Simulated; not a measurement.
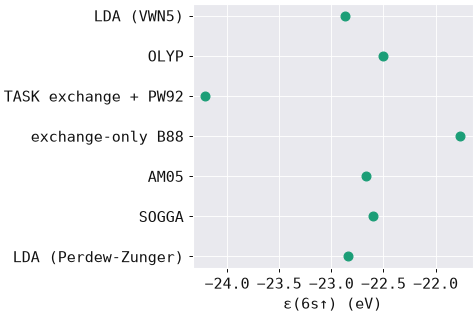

Bi⁺ (Z = 83, 82 electrons); electrons: [Xe] 4f14 5d10 6s2 6p2 (high spin). All runs are scalar-relativistic, spin-polarised and spherical, computed with the in-house radial solver. The plot shows the eigenvalue (eV) of the 6s up orbital by 7 methods.

> Rank the methods.

The deepest is TASK exchange + PW92 (−24.2) and the shallowest exchange-only B88 (−21.8), a spread of 2.44 eV. In order (eV): TASK exchange + PW92 (−24.2), LDA (VWN5) (−22.9), LDA (Perdew-Zunger) (−22.8), AM05 (−22.7), SOGGA (−22.6), OLYP (−22.5), exchange-only B88 (−21.8).

Time and hardware: 7 timed runs behind this needed 0.3 to 0.35 s of wall time each (median 0.33 s), on one thread (processor not recorded).
